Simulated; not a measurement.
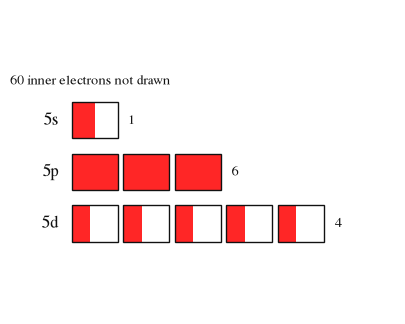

**Figure 1.** The outer shells as the input fills them: a box for each of the 2l + 1 orbitals, shaded by the share of the shell that is filled, with the electron count at the right.

## Run report: Re⁴⁺, atomic calculation

System: the rhenium ion Re⁴⁺ in the configuration [Kr] 4d10 4f14 5s1 5p6 5d4 (high spin).
Method: scalar-relativistic Kohn-Sham, PBE, spin-polarised, spherical densities, finite nucleus (the in-house radial solver).

**The program's output**
```
1s      1   1.0000       -2634.44164183
2s      1   1.0000        -458.29782169
2p      1   3.0000        -400.28338065
3s      1   1.0000        -107.49194779
3p      1   3.0000         -90.37697298
3d      1   5.0000         -70.94890892
4s      1   1.0000         -23.86801686
4p      1   3.0000         -18.25244959
4d      1   5.0000         -11.19884930
4f      1   7.0000          -3.36651601
5s      1   1.0000          -4.92316725
5p      1   3.0000          -3.48645712
5d      1   4.0000          -1.80596793
1s      2   1.0000       -2634.43589276
2s      2   1.0000        -458.28389090
2p      2   3.0000        -400.27148261
3s      2   1.0000        -107.48516645
3p      2   3.0000         -90.36964178
3d      2   5.0000         -70.93829646
4s      2   1.0000         -23.85200417
4p      2   3.0000         -18.23625521
4d      2   5.0000         -11.17856866
4f      2   7.0000          -3.33125888
5s      2   0.0000          -4.79484097
5p      2   3.0000          -3.33956951
5d      2   0.0000          -1.65526578
Etot -16683.132082665365
Ekin 18428.748881655694
Encl -41165.18015129374
Eh 6382.243411233398
Exc -328.94422426071736
err 1.0727219654223988e-08
it 16
```

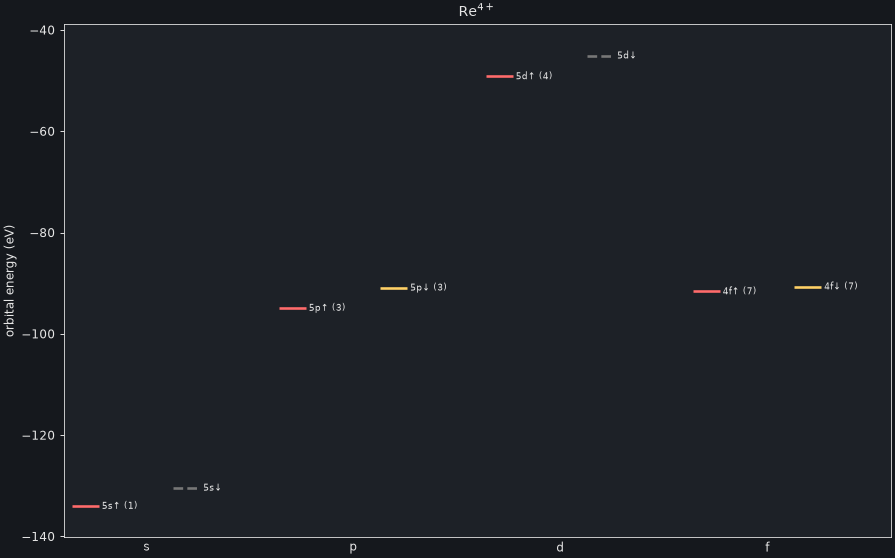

**Figure 2.** The outer levels are drawn by angular momentum (occupations in brackets, up spins at the left of each column and down spins at the right, empty levels dashed). The highest occupied level is 5d up at −49.1 eV. The highest 5 occupied levels, from the top down, are 5d up (−49.1 eV), 4f down (−90.6 eV), 5p down (−90.9 eV), 4f up (−91.6 eV), 5p up (−94.9 eV). The lowest empty level drawn is 5s down at −130.5 eV. The largest exchange splitting (down less up) among the shells drawn in both spins is that of 5d, 4.10 eV. The order isn't aufbau: the empty 5s down level lies under the highest occupied one.

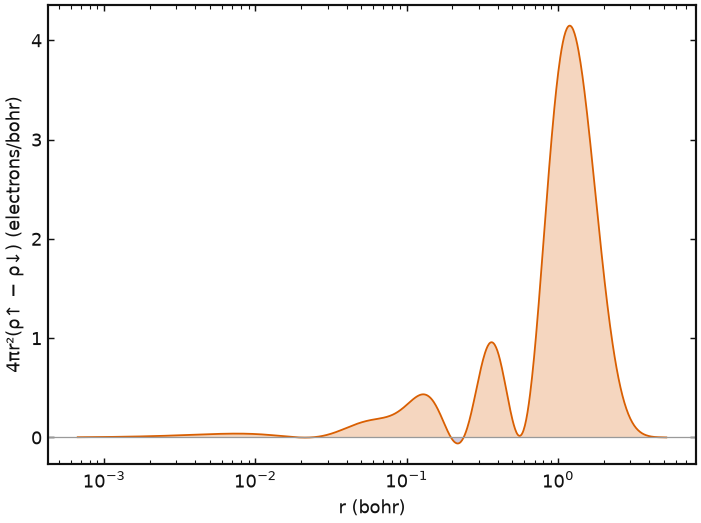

**Figure 3.** The radial spin density. The curve integrates to 5 unpaired electrons, held by 5s (+1) and 5d (+4). Its largest value, 4.15 electrons/bohr, lies near r = 1.2 bohr. Regions of the opposite sign are negligible.

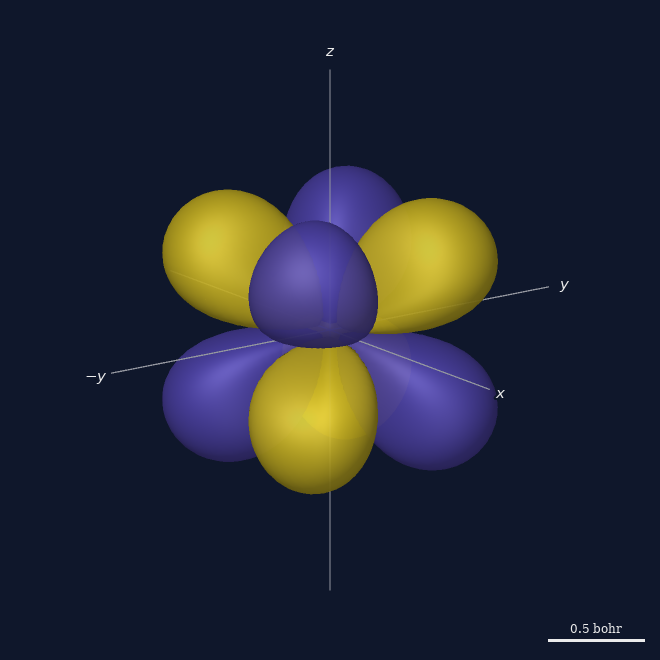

**Figure 4.** One occupied orbital of up spin is shown. The surface of constant |ψ| that holds about 85 % of the electron is drawn, yellow where ψ is positive and blue where it is negative. The radial function comes from the spherical calculation and is multiplied by a real spherical harmonic; the overall sign is chosen so that the largest lobe of P(r) is positive; at the scalar-relativistic level it is the large component. It is 4f(xyz) of up spin. It has the three coordinate planes as nodes and no radial node. The maximum of P² lies at 0.417 bohr, ⟨r⟩ = 0.578 bohr, 90 % of the charge lies within 0.949 bohr, and the eigenvalue is −91.6 eV, with 7 electrons in the shell for this spin.

**Input**
```
Z 75
configuration [Kr] 4d10 4f14 5s1 5p6 5d4
relativity scalar-relativistic
functional pbe,pbe
spin polarised
nucleus finite rms 5.3698 fm
c 137.035999084
```

Energies in input and log are in hartree, lengths in bohr (the nuclear radius in fm).

**Results in brief**

```
                       quantity                      value
                        outcome                  converged
                   total energy        −16683.1321 hartree
                 kinetic energy         18428.7489 hartree
        electron–nucleus energy        −41165.1802 hartree
                 Hartree energy          6382.2434 hartree
    exchange–correlation energy        −328.944224 hartree
radius at density 0.001 e/bohr³                  3.19 bohr
                 SCF iterations                         16
                       hardware  1 CPU thread, shared host
```

The run behind this took 0.29 s of wall time on one thread (processor not recorded).
